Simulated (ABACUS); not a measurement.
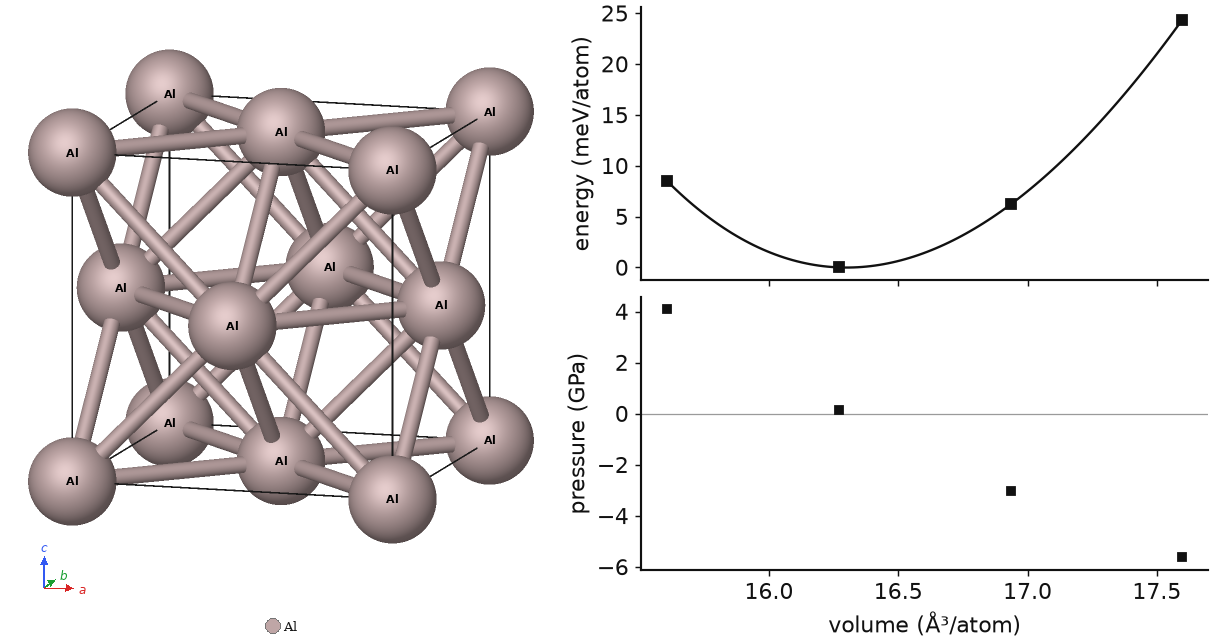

Computed with ABACUS 3.10.1: DFT in plane waves or numerical atomic orbitals with pseudopotentials, no spin polarisation; energies at scaled volumes of the given cell, shape and fractions fixed, counted from the fit's minimum, third-order Birch-Murnaghan fit. Level: r2SCAN.

k mesh 8×8×8; occupations Fermi–Dirac; smearing width 0.05 eV; potentials PseudoDojo NC SR 0.4.1 PBEsol standard; wave cutoff 1361 eV; density cutoff 5442 eV; program settings basis DZP.

Cell as given: a = 2.864 Å, b = 2.864 Å, c = 2.864 Å, α = 60.00°, β = 60.00°, γ = 60.00°; 1 atom.

**Figure.** Energy and pressure against volume for Al, space group Fm-3m (No. 225). The conventional cell is drawn beside the plot.

A third-order Birch–Murnaghan fit gives V0 = 16.30 Å³/atom, B0 = 85.8 GPa and B′ = 4.0. The energy is 8.50 meV/atom at volume 15.61 Å³/atom and 24.36 meV/atom at 17.60 Å³/atom; the lowest computed point is at volume 16.27 Å³/atom (0.01 meV/atom), and no other minimum shows among the points. The pressure falls from 4.08 GPa at volume 15.61 Å³/atom to −5.63 GPa at 17.60 Å³/atom, and changes sign near 16.30 Å³/atom.

Caveats: coarse k mesh; home made orbitals; meta gga with model core.

Cost: 4 of the runs behind this (r2SCAN equation of state) took 11 to 12 s of wall time each, on 4 MPI ranks of Intel Xeon Platinum 8488C (Sapphire Rapids). The hosts were shared with other jobs, which can slow a run.
